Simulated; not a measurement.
# The (001) face of hcp Hf (6-atom slab): surface electronic structure, part 2 of 3

Wanted: the bands by layer, the work function or ionisation potential, and valence spectra of the (001) face of hcp Hf (6-atom slab). Spin–orbit coupling is left out of the bands unless a step names it.

DFT, PBEsol, plane-wave PAW, scalar-relativistic; PAW set soft_1.

So far, work function, upper face (eV): step 3 (relaxation) 4.41.

## Step 4: Layer-resolved bands, DOS and potential

The main run: bands along the zone's path, each state's share in the top and middle regions, the DOS and the planar potential.

Contents of input.yaml:

```yaml
crystal:
  lattice:
    - [3.1967, 0.0, 0.0]
    - [-1.59835, 2.7684234083, 0.0]
    - [0.0, 0.0, 26.6445]
  atoms:
    - { symbol: Hf, position: [0.3333333333, 0.6666666667, 0.7301522908] }
    - { symbol: Hf, position: [0.6666666667, 0.3333333333, 0.6427690942] }
    - { symbol: Hf, position: [0.3333333333, 0.6666666667, 0.547456323] }
    - { symbol: Hf, position: [0.6666666667, 0.3333333333, 0.452543677] }
    - { symbol: Hf, position: [0.3333333333, 0.6666666667, 0.3572309058] }
    - { symbol: Hf, position: [0.6666666667, 0.3333333333, 0.2698477092] }
kpoints:
  mp_grid: { grid: [12, 12, 1] }
scf:
  occupations: { method: fermi_dirac, width: 0.05 }
  n_extra_bands: 9
hamiltonian:
  xc: pbesol
  pseudopotentials: { kind: paw, paw: { folder: soft_1 }, xc_functional: pbe }
output:
  forces: true
  write_potential: true
  volumetric_format: []
  dos:
    projected: true
    de: 0.05
    e_range: [-30, 12]
    method: { smearing: { sigma: 0.15, scheme: gaussian } }
  eigenstates:
    kpoints:
      - [0.33333333, 0.33333333, 0.0]
      - [0.31666667, 0.31666667, 0.0]
      - [0.3, 0.3, 0.0]
      - [0.28333333, 0.28333333, 0.0]
      - [0.26666667, 0.26666667, 0.0]
      - [0.25, 0.25, 0.0]
      # [... 40 more points ...]
      - [0.36666667, 0.26666667, 0.0]
      - [0.35, 0.3, 0.0]
    e_range: [-8.0, 4.0]
    unfold:
      supercell_matrix: [[1, 0, 0], [0, 1, 0], [0, 0, 1]]
      layers:
        axis: 3
        edges: [0.119723, 0.404887, 0.404987, 0.595013, 0.595113, 0.880276]
```

Launch:

```console
> dft run input.yaml --threads 4 --pin off --max-ram 14336MiB --backend cpu --events-out ev --progress --plain --runs-dir out
```

Numbers of over 12 decimals in the logs are rounded to 6 here.

Output:

```text
[...]
Crystal: 6 atoms, lattice volume = 235.799 Å³
Basis set: ecut = 420 eV, 4661 PW (Γ), exchange–correlation on 48×48×360 points (8 copies of the dense FFT grid, shifted against one another)
Bands: 87, of which v1, the nominal top of the filled ones, is band 78 counted from 1 (77 counted from 0)
Symmetry: 12 space group operations
[...]
k-points: 19 of 144
[...]
SCF iter   1: F=—  HF=-93593.682769 eV  |F-HF|=—  |Δ(HF+E_count)|=         —  Δρ=3.60e-2  dr2=5.20e1  ethr=3.10e-3  ⟨swp⟩=6.5  Hψ=5474  notcnv=0
[...]
SCF iter  11: F=-93590.714922 eV  HF=-93590.714922 eV  |F-HF|=7.09e-9  |Δ(HF+E_count)|=   1.41e-7  Δρ=3.86e-6  dr2=4.13e-8  ethr=1.00e-12  ⟨swp⟩=8.5  Hψ=31762  notcnv=0
[...]
SCF 1 converged in 11 iterations: F = -93590.714922 eV  dr2 = 4.13e-8
[...]
WARN: The input density's exchange-correlation potential varies sharply where the density is thin. Do not read a vacuum level from v_tot or v_xc, or from such a field of the output density. On a cell that repeats whose density bears no net charge and no dipole along the vacuum's axis use v_es (v_loc + v_h of the components); under efield.dipole_correction with no amplitude use v_es + v_field, which holds any external [...]
SCF converged after 11 iterations
Free energy (F): -93590.714922 eV
[...]
Internal energy: -93590.659130 eV  (E = F + TS)
E sigma→0 (E₀):  -93590.687026 eV
Entropy (-TS):   -0.055793 eV (-9.299 meV/atom)
Fermi energy:    8.411742 eV
[...]
--- Forces (eV/Å), atoms counted from 1 ---
  atom   1  Hf    -0.00000000    -0.00000000     0.00930320
  atom   2  Hf     0.00000000     0.00000000    -0.00774227
  atom   3  Hf     0.00000000    -0.00000000    -0.31108307
  atom   4  Hf     0.00000000     0.00000000     0.31108307
  atom   5  Hf     0.00000000    -0.00000000     0.00774227
  atom   6  Hf    -0.00000000     0.00000000    -0.00930320
  max |Σ_I F_I| component: 3.70e-17 eV/Å
--- Band table (eV; the first three rows and the last of 19) ---
  k-point 0: bands = [... 74 lower, 8.8593, 8.8642, 9.3271, 9.3660, 9.3660, 9.3691, 9.3691, 9.4926, ... 5 higher]
  k-point 1: bands = [... 74 lower, 8.6225, 8.7441, 8.9305, 9.1524, 9.1701, 9.4513, 9.5017, 9.5390, ... 5 higher]
  k-point 2: bands = [... 74 lower, 8.1124, 8.2528, 8.5255, 8.6397, 8.6933, 9.1434, 9.4074, 9.6418, ... 5 higher]
  k-point 18: bands = [... 74 lower, 7.0402, 7.2728, 7.2728, 8.3577, 8.3577, 8.5759, 8.5759, 8.6133, ... 5 higher]
```

Elapsed: 25 s, on 4 threads of Intel Xeon at 2.70GHz, shared host; peak memory 1.1 GiB.

This step gave:

```yaml
zero_of_energy: Fermi level
share_of_occupied_states_in_no_projected_shell: 0.0038 of the occupied states in the window
dos_at_the_fermi_level: 6.681 states/eV/cell
work_function_upper_face: 4.414 eV
work_function_lower_face: 4.414 eV
```

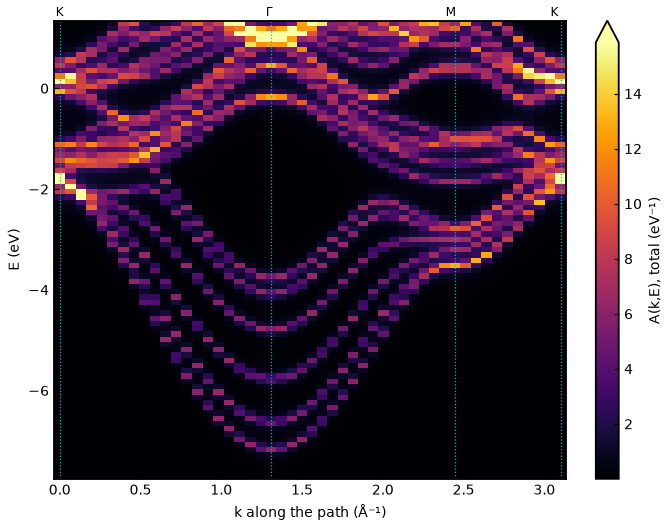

A(k,E), total over k along the path and E. Zero: Fermi level.

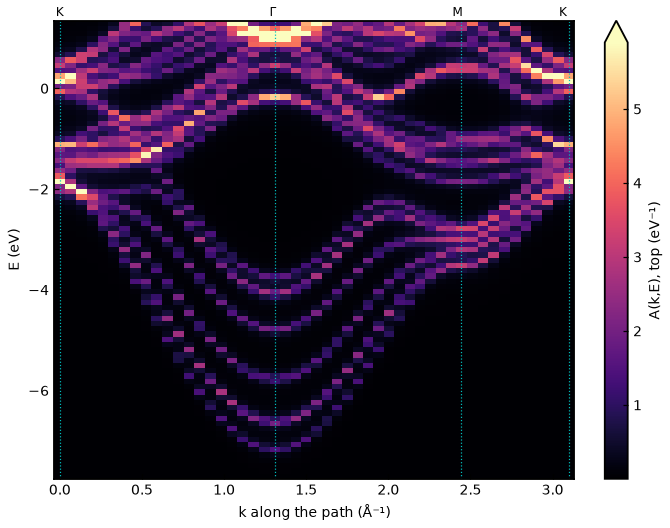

A(k,E), top over k along the path and E. Zero: Fermi level.

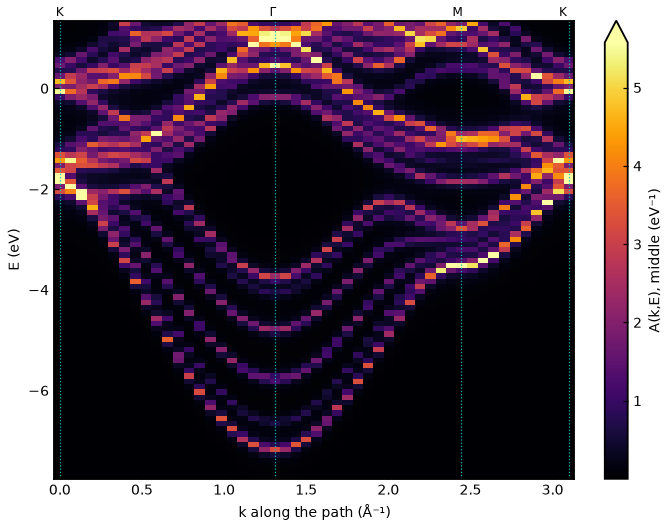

A(k,E), middle over k along the path and E. Zero: Fermi level.

Peaks of A(k,E) at the labelled points: for each region the eleven nearest the zero at most, each over 6 % of that point's highest, and the highest may be left out; weight and spread sum the levels within three half widths or 0.3 eV, so near peaks share levels. Peaks of the spectral function, the first 40 of 78 rows:

| point | weight on | E (eV) | A (1/eV) | weight near the peak | rms spread of levels (eV) |
| --- | --- | --- | --- | --- | --- |
| K | total | -2.06 | 7.912 | 4 | 0.095 |
| K | total | -1.82 | 20.59 | 7 | 0.128 |
| K | total | -1.76 | 19.19 | 7 | 0.128 |
| K | total | -1.6 | 9.223 | 8 | 0.186 |
| K | total | -1.38 | 13.58 | 5 | 0.175 |
| K | total | -1.14 | 13.6 | 4 | 0.122 |
| K | total | -0.06 | 13.79 | 6 | 0.113 |
| K | total | 0.18 | 22.88 | 6 | 0.113 |
| K | total | 0.5 | 13.46 | 4 | 0.15 |
| K | top | -2.06 | 2.349 | 1.415 | 0.088 |
| K | top | -1.84 | 6.566 | 2.095 | 0.129 |
| K | top | -1.6 | 2.835 | 2.25 | 0.18 |
| K | top | -1.38 | 3.189 | 1.746 | 0.184 |
| K | top | -1.14 | 6.422 | 1.417 | 0.115 |
| K | top | -0.06 | 4.061 | 2.171 | 0.108 |
| K | top | 0.2 | 9.094 | 2.171 | 0.108 |
| K | top | 0.5 | 5.32 | 1.775 | 0.149 |
| K | middle | -2.06 | 3.211 | 1.168 | 0.109 |
| K | middle | -1.76 | 10.11 | 2.806 | 0.127 |
| K | middle | -1.62 | 3.587 | 3.496 | 0.187 |
| K | middle | -1.38 | 7.19 | 1.508 | 0.108 |
| K | middle | -0.06 | 5.661 | 1.657 | 0.11 |
| K | middle | 0.16 | 5.337 | 1.657 | 0.11 |
| K | middle | 0.5 | 2.816 | 0.449 | 0.078 |
| Γ | total | -7.16 | 6.368 | 1 | 0 |
| Γ | total | -6.62 | 6.446 | 1 | 0 |
| Γ | total | -5.78 | 6.241 | 1 | 0 |
| Γ | total | -4.8 | 6.31 | 1 | 0 |
| Γ | total | -4.08 | 6.544 | 1 | 0 |
| Γ | total | -3.76 | 6.487 | 1 | 0 |
| Γ | total | -0.18 | 12.67 | 2 | 0.002 |
| Γ | total | 0.46 | 12.81 | 2 | 0.002 |
| Γ | total | 0.96 | 31.79 | 9 | 0.086 |
| Γ | total | 1.08 | 21.84 | 9 | 0.086 |
| Γ | top | -7.16 | 1.499 | 0.233 | 0 |
| Γ | top | -6.62 | 2.772 | 0.432 | 0 |
| Γ | top | -5.78 | 2.019 | 0.323 | 0 |
| Γ | top | -4.8 | 2.007 | 0.317 | 0 |
| Γ | top | -4.08 | 2.834 | 0.438 | 0 |
| Γ | top | -3.76 | 1.683 | 0.255 | 0 |

The DOS has structure finer than the step of the table below, so its rows give means over 2 eV, whole bins alone (the curve runs from -30.0 to 1.02 eV). Peaks (eV: height): total -11.8: 138; Hf 4f -11.8: 138; Hf 5d -2.5: 4.97, -1.1: 8.69, 0.3: 8.31; Hf 6s -5.0: 1.04, -4.5: 1.41, -3.8: 1.67, -3.1: 1.48; Hf 6p* -1.1: 0.383, 0.3: 0.769.

* holds the states left over by the projection beside any projected weight of its own. Table of DOS by E, zero at the Fermi level; means over each step; values in states/eV/cell:

| E (eV) | total | Hf 4f | Hf 5d | Hf 6s | Hf 6p* | Hf 5p |
| --- | --- | --- | --- | --- | --- | --- |
| -14 | 0 | 0 | 0 | 0 | 0 | 0 |
| -12 | 42.0 | 42.0 | 0.0338 | 0.00456 | 0.00170 | 0 |
| -10 | 0 | 0 | 0 | 0 | 0 | 0 |
| -8 | 0.0217 | 0 | 4.4e-5 | 0.0215 | 1.6e-4 | 0 |
| -6 | 0.619 | 0 | 0.0389 | 0.565 | 0.0148 | 0 |
| -4 | 2.44 | 0.00169 | 1.20 | 1.18 | 0.0612 | 0 |
| -2 | 5.48 | 0.00689 | 4.76 | 0.561 | 0.153 | 0 |
| 0 | 7.57 | 0.0108 | 6.61 | 0.476 | 0.470 | 0 |

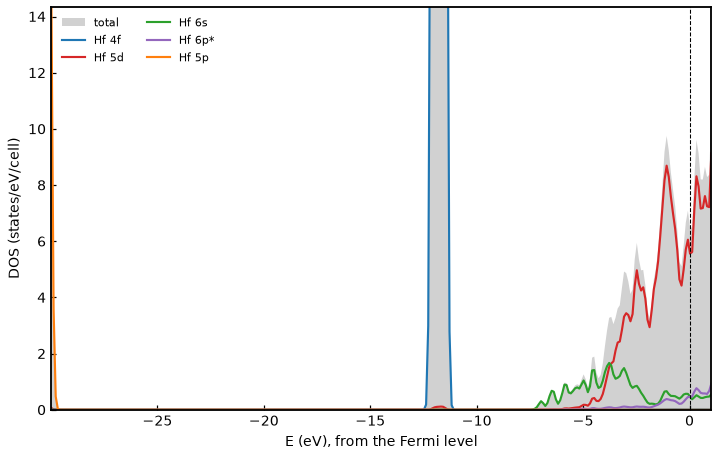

DOS, plotted against E. The peaks of deep states run off the scale.

This run's widths, added to any smearing of the DOS itself: Gaussian 0.6 eV, Lorentzian 0.1 eV. The intensity by binding energy, zero at the Fermi level; values in % of the maximum within 13 eV:

```
binding energy (eV)  21.2 eV   60 eV  1486.7 eV  2150 eV  9251.7 eV
                  0     41.5    7.45      0.455    0.723       4.18
                  5     2.73   0.487     0.0907    0.135       1.50
                 10   0.0622   0.486      0.525    0.526      0.536
                 15        -   0.159      0.148    0.148      0.151
                 20        -  0.0252     0.0223   0.0224     0.0270
                 25        -  0.0134    0.00902  0.00946     0.0232
```

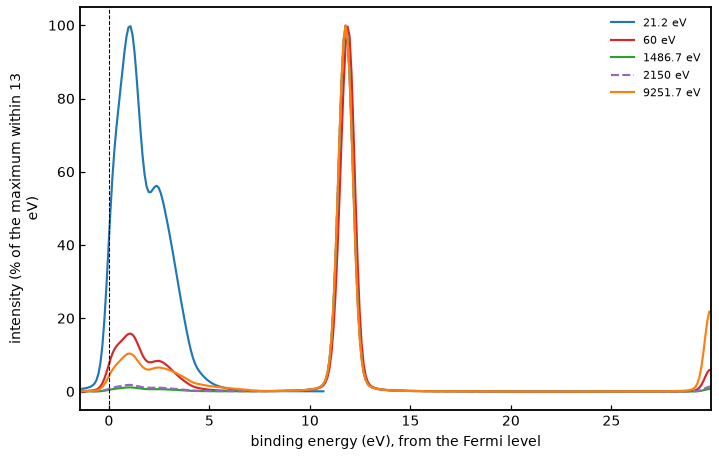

Intensity against binding energy.

Maxima picked by a test of local sharpness, so broad peaks and shoulders can be missing; peaks within 0.45 eV of a curve's cut are left out. Valence peaks, by row:

```csv
photon energy (eV),binding energy (eV),height (% of the maximum within 13 eV),main shell,its share (%)
21.2,2.35,56.19,Hf 5d,99.8
21.2,1.05,100,Hf 5d,99.76
60,11.9,100,Hf 4f,99.85
60,2.45,8.37,Hf 5d,98.8
60,1.05,15.85,Hf 5d,99.38
1487,11.8,100,Hf 4f,99.99
2150,11.8,100,Hf 4f,99.98
9252,11.8,100,Hf 4f,99.88
9252,2.45,6.555,Hf 5d,83.49
9252,1,10.39,Hf 5d,91.87
```

The planar mean, electrostatic potential oscillates, so the rows of the table below give means over windows of 2.52 Å about each position, cut where the curve ends. Its maxima inside the range that stand out by 2 % of the span (Å: eV): 8.3: -1.73, 10.8: -0.489, 13.3: -0.596, 15.8: -0.489, 18.4: -1.73. Its minima: 7.1: -12.0, 9.5: -11.7, 12.0: -11.7, 14.7: -11.7, 17.2: -11.7, 19.5: -12.0.

From the Fermi level. Planar mean, electrostatic potential against z; means over each step:

```
z (Å)  planar mean, electrostatic potential (eV)
 1.26                                       4.41
 3.78                                       4.32
 6.30                                      -4.14
 8.82                                      -7.47
11.34                                      -6.63
13.86                                      -6.69
16.38                                      -6.59
18.90                                      -7.46
21.42                                       2.23
23.94                                       4.41
26.46                                       4.41
```

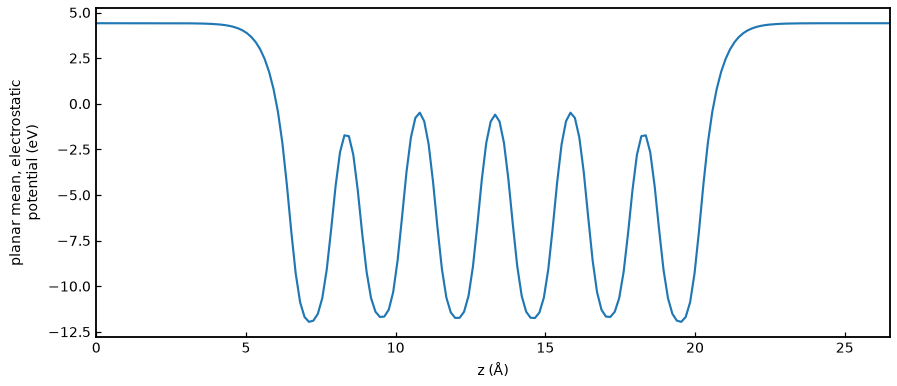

Planar mean, electrostatic potential, plotted against z.

Shapes are the site's partial DOS without matrix elements, which overweights lines from ligand s bands. Intensity, Hf L-beta5 against emission energy less the core level's binding energy, zero at the Fermi level; read off at these points:

```
emission energy less the core level's binding energy (eV)  intensity, Hf L-beta5 (% of the unpolarised maximum)
                                                   -27.50                                                  1.04
                                                   -25.00                                                  1.26
                                                   -22.50                                                  1.57
                                                   -20.00                                                  2.03
                                                   -17.50                                                  2.73
                                                   -15.00                                                  3.90
                                                   -12.50                                                  6.04
                                                   -10.00                                                  9.70
                                                    -7.50                                                  18.6
                                                    -5.00                                                  44.3
                                                    -2.50                                                  91.8
                                                    -1.48                                                 100.0
                                                     0.00                                                  81.2
```

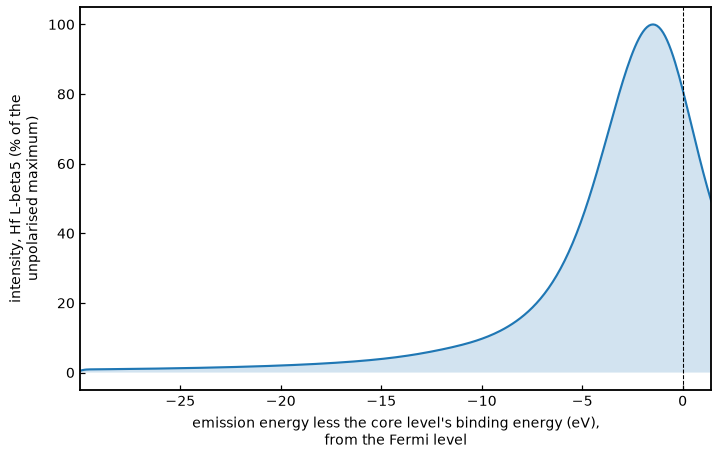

Intensity, Hf L-beta5 against emission energy less the core level's binding energy.

Sums over each group's atoms; left-over states aren't shared out by site; the window's lower edge cuts through Hf 5p, whose entries are artefacts of the cut. Site centres, by row:

| group | element | shell | occupied states | centre of occupied part (eV) | centre up to the window's top (eV) |
| --- | --- | --- | --- | --- | --- |
| layer 1 | Hf | 6s | 0.9562 | -3.197 | -2.827 |
| layer 1 | Hf | 5p | 0.0694 | -29.96 | -29.96 |
| layer 1 | Hf | 5d | 2.934 | -1.483 | -0.7409 |
| layer 1 | Hf | 4f | 13.99 | -11.97 | -11.97 |
| layer 2 | Hf | 6s | 0.8007 | -4.002 | -3.651 |
| layer 2 | Hf | 5p | 0.7299 | -29.96 | -29.96 |
| layer 2 | Hf | 5d | 3.057 | -1.851 | -1.189 |
| layer 2 | Hf | 4f | 13.99 | -11.57 | -11.57 |
| layer 3 | Hf | 6s | 0.8217 | -3.941 | -3.485 |
| layer 3 | Hf | 5p | 0.1213 | -29.96 | -29.96 |
| layer 3 | Hf | 5d | 3.051 | -1.758 | -1.006 |
| layer 3 | Hf | 4f | 13.99 | -11.77 | -11.77 |
| middle | Hf | 6s | 0.8217 | -3.941 | -3.485 |
| middle | Hf | 5p | 0.1213 | -29.96 | -29.96 |
| middle | Hf | 5d | 3.051 | -1.758 | -1.006 |
| middle | Hf | 4f | 13.99 | -11.77 | -11.77 |
| other layers | Hf | 6s | 1.757 | -3.564 | -3.197 |
| other layers | Hf | 5p | 0.7993 | -29.96 | -29.96 |
| other layers | Hf | 5d | 5.991 | -1.671 | -0.954 |
| other layers | Hf | 4f | 27.98 | -11.77 | -11.77 |

Shapes are the site's partial DOS without matrix elements, which overweights lines from ligand s bands. Emission peaks, by row:

```csv
line,energy (eV),height (%)
Hf L-beta5,-1.5,100
```

The spectra weight each projected shell by its atomic cross section (Dirac–Hartree–Slater) and angular factor, for unpolarised light with the analyser at 60° from the beam. Broadening, on top of any smearing of the DOS itself: a Gaussian of 0.6 eV and a Lorentzian of 0.1 eV plus 0 times the binding energy (full widths), Fermi edge at 300 K. Each atom is damped by exp[−depth/(λ cos θ)], θ = 60° from the normal, λ from the universal curve. Curves are cut 10 eV under the photon energy, above any shell that the free atom's threshold puts out of reach, or at the lower edge of the window: 10.7 eV at 21.2 eV, 30 eV at 60 eV, 30 eV at 1486.7 eV, 30 eV at 2150 eV and 30 eV at 9251.7 eV. A star in tables and legends marks shells that hold the states left over by the projection (0.4 % of the filled ones), a stand-in for orbitals that the files don't project on. Dipole terms alone, which is rough above 3 keV; no background, satellites or final-state effects.

How the area divides among the shells (%):

| shell | 21.2 eV | 60 eV | 1486.7 eV | 2150 eV | 9251.7 eV |
| --- | --- | --- | --- | --- | --- |
| Hf 6s | 0.1 | 0.3 | 0.2 | 0.3 | 5.3 |
| Hf 5p | 0.0 | 2.1 | 0.3 | 0.7 | 7.9 |
| Hf 5d | 99.7 | 29.5 | 2.9 | 4.6 | 18.2 |
| Hf 4f | 0.0 | 68.1 | 96.6 | 94.4 | 68.4 |

The window's lower edge cuts through Hf 5p, so the shares at energies that reach it are artefacts of the cut.

Cross sections used, in Mb an electron:

```csv
shell,21.2 eV,60 eV,1486.7 eV,2150 eV,9251.7 eV
Hf 6s,0.019,0.012,2.0e-4,1.1e-4,7.6e-6
Hf 5p,-,0.58,0.0023,0.0013,6.4e-5
Hf 5d,4.4,0.33,1.0e-3,4.6e-4,7.9e-6
Hf 4f,-,0.17,0.0073,0.0021,6.5e-6
```

Regions along c: top from 15.9 to 23.5 Å, middle from 10.8 to 15.9 Å.

States with weight above 0.08 nearest the zero at K of the zone, within the window kept, -7.2 to 1.3 eV (levels that the program groups as degenerate share a row):

```
E (eV)  weight, total  weight, top  weight, middle
 -1.75           2.00         0.35            1.30
 -1.60           1.00         0.33            0.34
 -1.39           1.00         0.32            0.37
 -1.37           1.00         0.13            0.75
 -1.14           2.00         0.97            0.05
 -0.05           2.00         0.57            0.86
  0.16           2.00         0.61            0.77
  0.20           1.00         0.49            0.01
  0.21           1.00         0.49            0.02
  0.50           2.00         0.79            0.42
```

States with weight above 0.08 nearest the zero at Γ of the zone, within the window kept, -7.2 to 1.3 eV (levels that the program groups as degenerate share a row):

| E (eV) | weight, total | weight, top | weight, middle |
| --- | --- | --- | --- |
| -3.75 | 1.00 | 0.26 | 0.49 |
| -0.17 | 1.00 | 0.41 | 0.17 |
| -0.17 | 1.00 | 0.42 | 0.15 |
| 0.45 | 1.00 | 0.17 | 0.67 |
| 0.45 | 1.00 | 0.33 | 0.34 |
| 0.92 | 1.00 | 0.27 | 0.46 |
| 0.95 | 2.00 | 0.82 | 0.35 |
| 0.96 | 2.00 | 0.60 | 0.80 |
| 1.08 | 2.00 | 0.71 | 0.58 |
| 1.15 | 2.00 | 0.75 | 0.50 |

States with weight above 0.08 nearest the zero at M of the zone, within the window kept, -7.2 to 1.3 eV (levels that the program groups as degenerate share a row):

| E (eV) | weight, total | weight, top | weight, middle |
| --- | --- | --- | --- |
| -1.84 | 1.00 | 0.31 | 0.38 |
| -1.48 | 1.00 | 0.47 | 0.07 |
| -1.15 | 1.00 | 0.26 | 0.49 |
| -0.98 | 1.00 | 0.29 | 0.43 |
| -0.97 | 1.00 | 0.21 | 0.58 |
| 0.35 | 1.00 | 0.44 | 0.13 |
| 0.47 | 1.00 | 0.42 | 0.16 |
| 0.87 | 1.00 | 0.27 | 0.46 |
| 1.18 | 1.00 | 0.16 | 0.69 |
| 1.24 | 1.00 | 0.45 | 0.10 |

The largest force component on a free atom is 0.009 eV/Å, so the atoms are at rest for these settings too. At the Fermi level the DOS is 6.68 states/eV a cell, and on the broadened curves Hf 5d holds 86 % of the total there.

(Continued in part 3 of 3.)

[Logs are printed without paths, hosts, clocks, repeated set-up lines and the standing remarks that a program may print on its own settings, such as how far it seeks lower states.]

[Hosts, paths, dates, database ids (printed as entryN), source tags and the programs' standing remarks are cut or masked in the printed files.]

[Maps of the electrostatic potential energy from the program leave out the sawtooth potential of an applied field or a dipole correction, so their vacuum need not be flat; work functions include it.]
